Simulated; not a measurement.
**Single-point calculation of C₄HSi₄**

The run: single-point calculation of C₄HSi₄ (slab, 18 atoms in the cell). Method and program: DFT LDA, scalar-relativistic, plane waves, PAW, PAW set soft_1, no spin polarisation.

The structure derives from an entry of the Crystallography Open Database. Figures and captions count atoms from 1; the log counts them from 0 in places.

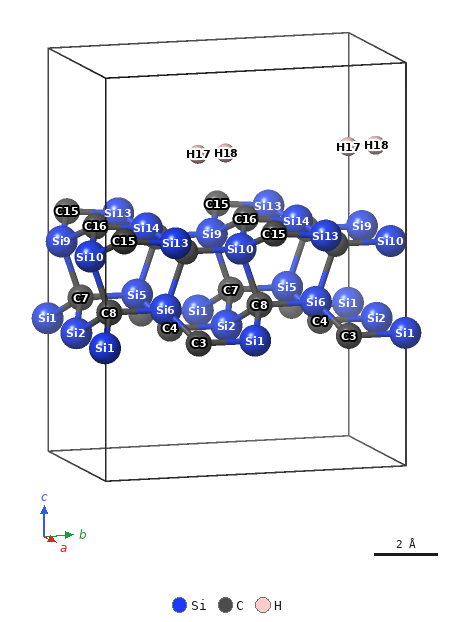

*The input geometry (ball-and-stick view of the 1 × 2 repeat of the cell, with the vacuum cut short, seen slightly off an axis; atoms are numbered from 1 in the order of the input). An atom can appear more than once, as a periodic image.*

### Input file
```yaml
crystal:
  lattice:
    - [6.1126145963, 0.0, 0.0]
    - [0.0, 5.0163291813, 0.0]
    - [0.0, 0.0, 21.4250251324]
  atoms:
    - { symbol: Si, position: [0.0, 0.9953970937, 0.186697564] }
    - { symbol: Si, position: [0.5, 0.9953970937, 0.186697564] }
    - { symbol: C, position: [0.0, 0.6196029063, 0.186697564] }
    - { symbol: C, position: [0.5, 0.6196029063, 0.186697564] }
    - { symbol: Si, position: [0.25, 0.4953970937, 0.227877442] }
    - { symbol: Si, position: [0.75, 0.4953970937, 0.227877442] }
    - { symbol: C, position: [0.25, 0.1196029063, 0.227877442] }
    - { symbol: C, position: [0.75, 0.1196029063, 0.227877442] }
    - { symbol: Si, position: [0.25, 0.9933394623, 0.3138679432] }
    - { symbol: Si, position: [0.75, 0.9933394623, 0.3138679432] }
    - { symbol: C, position: [0.25, 0.6245248121, 0.3140845904] }
    - { symbol: C, position: [0.75, 0.6245248121, 0.3140845904] }
    - { symbol: Si, position: [0.0, 0.4657447851, 0.3396025631] }
    - { symbol: Si, position: [0.5, 0.4657447851, 0.3396025631] }
    - { symbol: C, position: [0.0, 0.1236384346, 0.3465585261] }
    - { symbol: C, position: [0.5, 0.1236384346, 0.3465585261] }
    - { symbol: H, position: [0.9166666667, 0.6463684973, 0.4679119427] }
    - { symbol: H, position: [0.9166666667, 0.8295701906, 0.4679119427] }
basis:
  ecutwfc: 420
kpoints:
  mp_grid: { grid: [5, 6, 1] }
hamiltonian:
  xc: lda
  pseudopotentials: { kind: paw, paw: { folder: soft_1 } }
scf:
  occupations: { method: gaussian, width: 0.05 }
output:
  forces: true
  eigenvalues: true
  write_density: true
  write_potential: true
  elf: true
  volumetric_format: npy
efield:
  axis: 3
  dipole_correction: true
  ramp_width: 0.04
```

Command:
```bash
dft run input.yaml --threads 1 --pin off --max-ram 3072MiB --backend cpu --events-out ev --progress --plain --runs-dir out
```

### The program's output
```
Warning: [file] the record states the generating functional pbe (its physics header spells it `PBE`), which answers neither for hamiltonian.xc's functional nor for the lda family's — results may be inconsistent (PPs are generated against a specific XC)
Warning: [file] the record states the generating functional pbe (its physics header spells it `PBE`), which answers neither for hamiltonian.xc's functional nor for the lda family's — results may be inconsistent (PPs are generated against a specific XC)
Warning: [file] the record states the generating functional pbe (its physics header spells it `PBE`), which answers neither for hamiltonian.xc's functional nor for the lda family's — results may be inconsistent (PPs are generated against a specific XC)
Engine: dft, aarch64-unknown-linux-gnu
Pseudopotentials: kind: paw
Pseudopotential: Si, paw, valence charge 4, recommended cutoff 420 eV (normal), [file]
Pseudopotential: C, paw, valence charge 4, recommended cutoff 420 eV (normal), [file]
Pseudopotential: H, paw, valence charge 1, recommended cutoff 420 eV (normal), [file]
Functional definition: SPW92
  exchange = slater_x
  correlation = pw_c
Crystal: 18 atoms, lattice volume = 656.953 Å³
Basis set: ecut = 420 eV, 12819 PW (Γ)
Bands: 51, of which v1, the nominal top of the filled ones, is band 33 counted from 1 (32 counted from 0)
Symmetry: 1 space group operations
Space group: P1 (ITA 1), of the structure as read, at distance tolerance 8.7e-5 Å
k-points: 16 of 30 (time reversal used)
Non-local potential: Si, projectors of the file, l = 0: 2, l = 1: 2, l = 2: 1
Non-local potential: C, projectors of the file, l = 0: 2, l = 1: 2, l = 2: 1
Non-local potential: H, projectors of the file, l = 0: 2, l = 1: 1
PAW form: soft (Blöchl's): semilocal exchange-correlation on the pseudo side does not see the compensation charge
PAW frozen core: Si, regenerated for the run's functional, and the local potential with it (the file was generated under x = pbe(κ = 0.804, μ = 0.2195149727645171), c = pbe(β = 0.06672455060314922))
PAW frozen core: C, regenerated for the run's functional, and the local potential with it (the file was generated under x = pbe(κ = 0.804, μ = 0.2195149727645171), c = pbe(β = 0.06672455060314922))
PAW one-centre angular grid: Si, 110 points (default); XC on 64 Gauss nodes
PAW one-centre angular grid: C, 110 points (default); XC on 64 Gauss nodes
PAW one-centre angular grid: H, 110 points (default); XC on 64 Gauss nodes
Initial wavefunctions: pseudopotential atomic-orbital guess
Functional: x = slater, c = lda
SCF iter   1: F=—  HF=-6856.990125 eV  |F-HF|=—  |Δ(HF+E_count)|=         —  Δρ=8.27e-2  dr2=6.74e1  ethr=3.10e-3  p=0.000 e·Å  D=3.18e-7 V/Å  ΔV_dip=-0.00 eV  dr2_dipole=9.64e-2  V_vac-E_F(+/−)=8.24/8.24 eV  ⟨swp⟩=9.6  Hψ=5210  notcnv=0  defer=72
efield: sawtooth ramp at fractional position 0.8073 (placed from the atoms, in the widest stretch of the axis that holds none; the zero of the levels goes with the place), width 0.0400; the density the first Hamiltonian is built on has a dipole p = 0.000 e·Å; the dipole correction subtracts the counter field D = 3.18e-7 V/Å, which shifts the + side's vacuum level by -0.00 eV against the − side's; the planar-averaged density in the ramp window peaks in size at 1.0e-6 e/Å³
preconditioner: auto → Resta (q_TF=auto, 1.860 Å⁻¹)  ε∞=1.9  [insulator: Δε(μ)=2.975 eV  Ē_g=12.095 eV  σ=0.050 eV  W_gap=1.00  n_scr=80 (ndim 8)  ℏωp=11.8 eV  f_vac=0.600  D(μ)=0.00/eV (n_scr^D=0)  ε∞_Penn≈1.9  vacuum switching on, ρ_ref=1.1e-2 e/Å³]
SCF iter   2: F=—  HF=-6839.292934 eV  |F-HF|=—  |Δ(HF+E_count)|=    1.77e1  Δρ=3.46e-2  dr2=1.24e1  ethr=3.10e-3  p=-0.222 e·Å  D=-6.12e-2 V/Å  ΔV_dip=1.31 eV  dr2_dipole=1.27e0  V_vac-E_F(+/−)=5.99/4.67 eV  ⟨swp⟩=4.9  Hψ=2244  notcnv=0  defer=216
preconditioner: auto → LDOS  [insulator: Δε(μ)=0.100 eV  Ē_g=10.645 eV  σ=0.050 eV  W_gap=0.84  n_scr=80 (ndim 8)  ℏωp=11.8 eV  f_vac=0.612  D(μ)=1.30/eV (n_scr^D=4)  ε∞_Penn≈2.2  β→1.0]
SCF iter   3: F=—  HF=-6837.220636 eV  |F-HF|=—  |Δ(HF+E_count)|=    2.07e0  Δρ=8.15e-3  dr2=7.03e-1  ethr=3.10e-3  p=0.074 e·Å  D=2.04e-2 V/Å  ΔV_dip=-0.44 eV  dr2_dipole=2.60e-2  V_vac-E_F(+/−)=5.02/5.46 eV  ⟨swp⟩=3.4  Hψ=1494  notcnv=0  defer=213
SCF iter   4: F=—  HF=-6837.118742 eV  |F-HF|=—  |Δ(HF+E_count)|=   1.02e-1  Δρ=3.99e-3  dr2=2.70e-1  ethr=1.06e-3  p=0.009 e·Å  D=2.56e-3 V/Å  ΔV_dip=-0.05 eV  dr2_dipole=9.91e-3  V_vac-E_F(+/−)=4.86/4.91 eV  ⟨swp⟩=3.1  Hψ=1249  notcnv=0  defer=214
SCF iter   5: F=—  HF=-6837.063870 eV  |F-HF|=—  |Δ(HF+E_count)|=   5.49e-2  Δρ=1.26e-3  dr2=2.42e-2  ethr=4.10e-4  p=0.032 e·Å  D=8.78e-3 V/Å  ΔV_dip=-0.19 eV  dr2_dipole=3.34e-3  V_vac-E_F(+/−)=4.85/5.04 eV  ⟨swp⟩=2.6  Hψ=1156  notcnv=0  defer=222
SCF iter   6: F=—  HF=-6837.058973 eV  |F-HF|=—  |Δ(HF+E_count)|=   4.90e-3  Δρ=3.52e-4  dr2=1.34e-3  ethr=3.66e-5  p=0.047 e·Å  D=1.31e-2 V/Å  ΔV_dip=-0.28 eV  dr2_dipole=1.03e-4  V_vac-E_F(+/−)=4.78/5.06 eV  ⟨swp⟩=2.0  Hψ=1164  notcnv=0  defer=222
SCF iter   7: F=—  HF=-6837.058920 eV  |F-HF|=—  |Δ(HF+E_count)|=   5.31e-5  Δρ=1.14e-4  dr2=9.50e-5  ethr=2.04e-6  p=0.049 e·Å  D=1.35e-2 V/Å  ΔV_dip=-0.29 eV  dr2_dipole=8.18e-6  V_vac-E_F(+/−)=4.78/5.06 eV  ⟨swp⟩=2.1  Hψ=1051  notcnv=0  defer=222
SCF iter   8: F=—  HF=-6837.059029 eV  |F-HF|=—  |Δ(HF+E_count)|=   1.09e-4  Δρ=3.11e-5  dr2=7.05e-6  ethr=1.44e-7  p=0.050 e·Å  D=1.37e-2 V/Å  ΔV_dip=-0.29 eV  dr2_dipole=5.03e-9  V_vac-E_F(+/−)=4.77/5.07 eV  ⟨swp⟩=2.0  Hψ=1092  notcnv=0  defer=222
SCF iter   9: F=—  HF=-6837.059034 eV  |F-HF|=—  |Δ(HF+E_count)|=   4.68e-6  Δρ=1.05e-5  dr2=8.21e-7  ethr=1.07e-8  p=0.050 e·Å  D=1.37e-2 V/Å  ΔV_dip=-0.29 eV  dr2_dipole=1.68e-8  V_vac-E_F(+/−)=4.77/5.07 eV  ⟨swp⟩=2.0  Hψ=1116  notcnv=0  defer=222
SCF iter  10: F=-6837.059035 eV  HF=-6837.059035 eV  |F-HF|=1.35e-7  |Δ(HF+E_count)|=   1.02e-6  Δρ=3.18e-6  dr2=7.61e-8  ethr=1.52e-10  p=0.050 e·Å  D=1.36e-2 V/Å  ΔV_dip=-0.29 eV  dr2_dipole=1.74e-10  V_vac-E_F(+/−)=4.77/5.07 eV  ⟨swp⟩=37.2  Hψ=11496  notcnv=0
SCF 1 converged in 10 iterations: F = -6837.059035 eV  dr2 = 7.61e-8
  greatest PAW one-centre occupation: 0.656 electrons in one spin orbital (limit 2), on the C atom at site 15 (counted from 0), in its partial waves of l = 0
```

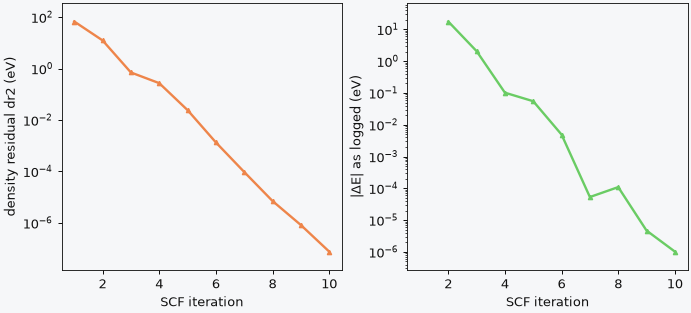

*Convergence of the self-consistent field: density residual dr2 and size of the energy change against the SCF iteration.*

The residual falls at every step.

```
WARN: The output density's exchange-correlation potential varies sharply where the density is thin. Do not read a vacuum level from v_tot or v_xc, or from such a field of the output density. On a cell that repeats whose density bears no net charge and no dipole along the vacuum's axis use v_es (v_loc + v_h of the components); under efield.dipole_correction with no amplitude use v_es + v_field, which holds any external_charges[].barrier, or the levels of the report's work_function block, which leave it out; under a non-zero efield.amplitude the vacuum is tilted and has no level; on a cell that repeats and bears such a dipole with no correction it is tilted too, and efield.dipole_correction with no amplitude gives each side of its ramp a level where efield: is served; in a cell that repeats whose density bears a net charge (total_charge, or a fill off its count) it is curved and has none; of a slab under crystal.periodic whose density bears no net charge use v_es, which has a level on each side, short of where the two are joined; of another it falls or rises all the way out and has none; of a slab beside external_charges read slab_vacuum_level instead, which it has where they leave it neutral. The grid or the basis barely resolves most such structure, and the values can differ between equally converged runs; as a rule a tighter scf.convergence.dr2_threshold does not remove it. Where the density itself ripples (under the LDA too) a higher basis.ecutwfc lessens it. The files hold the spikes' plane waves up to the density's cutoff. Files: v_tot_of_output_density and the like, and their columns of v_z.tsv (output.write_potential); v_xc_of_output_density and the like, and their columns of v_comp_z.tsv (output.write_potential_components). Measured: with its Gaussian average of σ = 0.25 Å subtracted twice, the exchange-correlation potential is over 0.1 eV at 411 of the grid points where the equally averaged density (valence and model cores) is under 1e-3 e/Å³, and 0.216 eV at the most among them, at an averaged density of 5.3e-6 e/Å³. The input density's (outcome.potential() and, of a run that writes arrays, v_tot and v_xc) is over 0.1 eV, so measured, at 560 points of its own thin density, 0.212 eV at the most. See output.write_potential in the manual, Limitations
SCF converged after 10 iterations
Free energy (F): -6837.059035 eV
Harris-Foulkes:  -6837.059035 eV  (|F-HF|=1.35e-7)
Internal energy: -6837.059035 eV  (E = F + TS)
E sigma→0 (E₀):  -6837.059035 eV
Fermi energy:    -1.084490 eV
Dipole field:    D = 0.013636 V/Å  (p = 0.049507 e·Å, saw-weighted, corrected)
Work function:   Φ+ = 4.7731 eV   Φ− = 5.0652 eV
Levels:          The Fermi level and band energies are counted from a zero that moves with the ramp; work functions are not
--- Per-component energies (eV) ---
  E_band       = -485.216986
  E_kinetic    = 1071.464552
  E_local      = -26503.960689  (includes V_loc(G=0)·N_el)
  E_nonlocal   = 383.838329
  E_hartree    = 12762.380871
  E_xc         = -845.050555
  E_vxc        = -877.158055  (∫ρ·V_xc dr)
  E_paw        = -4620.160253  (= ΣΔE_a)
  E_vpaw       = -85.178916  (= ΣTr[D̂ρ^β])
  E_aug_tail   = -0.001338  (compensation charges beyond the density's cutoff)
  E_efield     = 0.000338  (sawtooth field / dipole correction)
  E_vefield    = 1.029112  (∫n·V_field dr)
  E_ewald      = 10913.252404
  E_core_change = 1.177306  (= ΣΔE_core)
  E_smearing   = -0.000000  (= −TS)
  E_closure    = -0.000000  (closes the sum)
  Σ components = -6837.059035   (vs F -6837.059035, Δ=0.00e0)
--- Forces (eV/Å), atoms counted from 1 ---
  atom   1  Si    -0.00320833    -2.26049308     2.26608557
  atom   2  Si     0.00405950    -2.26297835     2.26646639
  atom   3  C      0.00061077     1.35571459     1.43716292
  atom   4  C     -0.00280804     1.35438452     1.44056754
  atom   5  Si    -0.00099629     0.72233299    -2.61612976
  atom   6  Si     0.00011686     0.72850300    -2.60009569
  atom   7  C     -0.00277635     0.19845490    -1.09667268
  atom   8  C      0.00203308     0.19795791    -1.10471589
  atom   9  Si    -0.00682208    -0.01765206     0.01125978
  atom  10  Si     0.00574683    -0.02498881     0.00698826
  atom  11  C     -0.00625991    -0.00080041     0.00768139
  atom  12  C      0.00384680    -0.01096172    -0.02398428
  atom  13  Si    -0.03318408     0.07383648     0.10356437
  atom  14  Si     0.01961610     0.03344718     0.01482787
  atom  15  C     -0.00514455    -0.00565700     0.03018134
  atom  16  C      0.00472733    -0.01524308     0.01038367
  atom  17  H     -0.00015953     2.92577893    -0.00922419
  atom  18  H      0.02060250    -2.99169231    -0.14492937
  max |Σ_I F_I| component: 5.83e-4 eV/Å
--- Band table (eV; the first three rows and the last of 16) ---
  k-point 0: bands = ["-16.8458", "-14.7582", "-14.3114", "-13.1388", "-13.1101", "-12.3427", "-11.8519", "-11.4597", "-10.1483", "-9.1681", "-8.9301", "-8.8182", "-7.8126", "-7.5533", "-7.4432", "-7.0789", "-6.2822", "-6.1189", "-6.0128", "-5.6696", "-5.5734", "-5.0736", "-4.9503", "-4.4114", "-3.6070", "-3.4794", "-3.1641", "-2.9372", "-2.8583", "-2.5313", "-2.1001", "-1.5633", "-1.4408", "-0.3587", "-0.2703", "1.1505", "1.2177", "1.8483", "2.3909", "2.7050", "2.7642", "3.3171", "3.4436", "3.5125", "3.9446", "4.0590", "4.3185", "4.4005", "4.6954", "5.0428", "5.1279"]
  k-point 1: bands = ["-16.7145", "-14.6693", "-14.2040", "-13.6550", "-13.0210", "-12.4357", "-11.8920", "-11.7981", "-9.4225", "-9.3935", "-9.2152", "-8.9651", "-8.2720", "-7.6550", "-6.9101", "-6.7074", "-6.3219", "-6.0476", "-5.8605", "-5.6553", "-5.1741", "-4.9825", "-4.4004", "-4.0980", "-3.7294", "-3.5750", "-3.1967", "-2.9860", "-2.9449", "-2.6690", "-2.0309", "-1.7116", "-1.5862", "-0.6241", "-0.2546", "0.9390", "1.0632", "1.8465", "2.4860", "2.6215", "2.9975", "3.2336", "3.4984", "3.6081", "3.8605", "4.0069", "4.1444", "4.4881", "4.6811", "4.8474", "4.9910"]
  k-point 2: bands = ["-16.3327", "-14.8379", "-14.0694", "-13.9077", "-12.8003", "-12.7498", "-12.7036", "-11.7105", "-9.7642", "-9.7011", "-9.0080", "-8.6146", "-8.4893", "-7.8879", "-7.0267", "-6.1891", "-5.6172", "-5.5379", "-5.3348", "-4.9541", "-4.7355", "-4.4110", "-4.3927", "-4.3480", "-3.6890", "-3.6758", "-3.6721", "-3.0670", "-2.9183", "-2.6195", "-2.0514", "-1.9557", "-1.7503", "-0.8042", "-0.3869", "0.4538", "0.8707", "2.0848", "2.3992", "2.6796", "2.8714", "3.0494", "3.1770", "3.7219", "3.8715", "4.0909", "4.2167", "4.3814", "4.5736", "4.9328", "5.0774"]
  k-point 15: bands = ["-16.2007", "-15.5807", "-14.1834", "-13.6077", "-13.2205", "-12.7627", "-11.6230", "-11.5559", "-9.1158", "-9.0924", "-8.6959", "-8.6180", "-7.4981", "-7.1672", "-7.0159", "-6.8343", "-6.4511", "-6.3451", "-6.0753", "-5.7885", "-5.6378", "-5.3947", "-4.5904", "-4.4922", "-4.0657", "-3.9395", "-3.7364", "-3.4783", "-3.0501", "-2.5851", "-2.5325", "-1.8243", "-1.4961", "-0.0533", "-0.0270", "0.7359", "1.0376", "2.3060", "2.4243", "3.2230", "3.4685", "3.7494", "3.8920", "4.2944", "4.3545", "4.4463", "4.6158", "4.7283", "4.8509", "4.8780", "5.1849"]
```

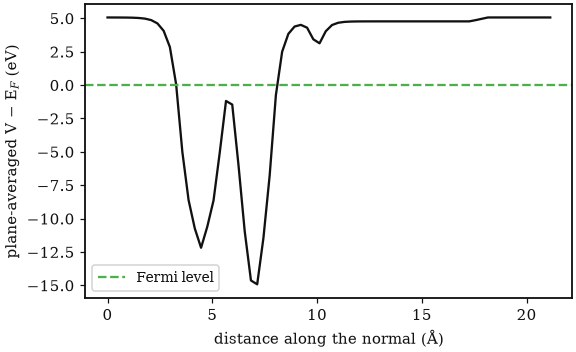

*Plane average of the electrostatic potential energy of an electron across the cell, from the Fermi level.*

The vacuum level lies 4.77 eV above the Fermi level on the upper side and 5.07 eV on the lower.

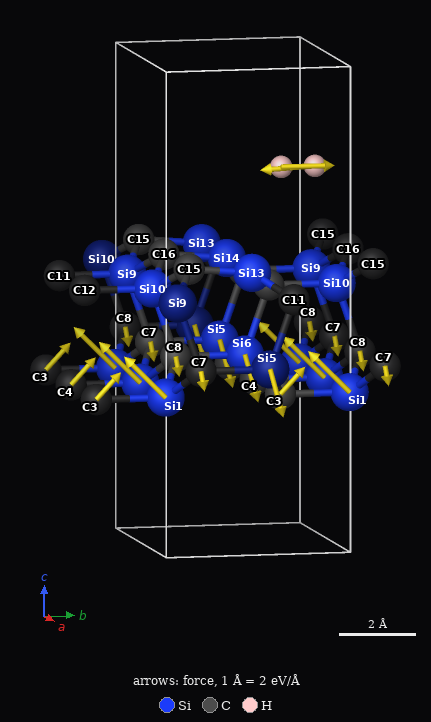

*Forces on the atoms as yellow arrows (ball-and-stick view of the cell of the calculation, with the vacuum cut short, seen slightly off an axis; neighbours outside the cell are drawn fainter; atoms are numbered from 1 in the order of the input); the smallest are left out.*

The largest act on Si1, Si2 (3.20 eV/Å); H18 (3.00 eV/Å); H17 (2.93 eV/Å); Si5 (2.71 eV/Å), among others. The geometry is not a stationary point of this energy.

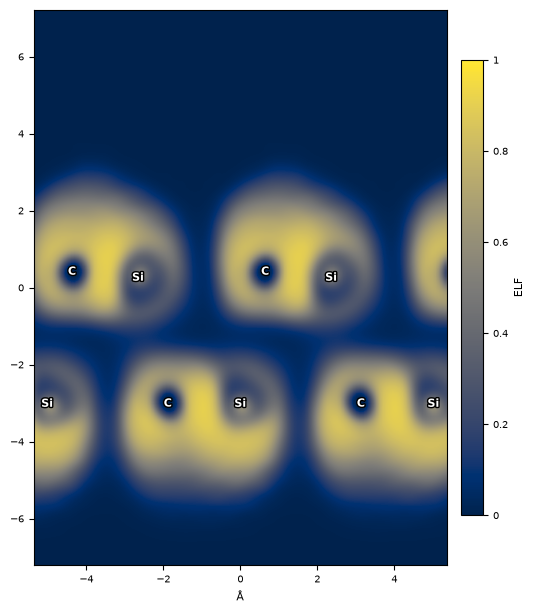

*ELF on the (100) plane of the calculation cell, a cut from vacuum to vacuum.*

Atoms in the plane: Si and C. Si–C (1.72 Å): the ELF peaks at about 0.90 between the atoms, which marks a shared electron pair. Core electrons are frozen (PAW), so the fields are smoothed inside the atomic spheres.

### Summary

| quantity | value |
| --- | --- |
| outcome | converged |
| electrons treated | 66 |
| free energy | −6837.0590 eV |
| work function, top face | 4.77 eV |
| work function, bottom face | 5.07 eV |
| Fermi energy | −1.084 eV |
| gap on the k-point mesh | 0.56 eV |
| work function (upper face) | 4.77 eV |
| largest force (length of the vector) | 3.203 eV/Å |
| hardware | 1 thread of Arm Neoverse V2, 24 GiB of memory available, shared host |
| wall time | 77 s |
| peak memory | 0.76 GiB |

### Remarks

The program warns: the PAW datasets were made with another functional; the exchange-correlation potential is rough where the density is thin.
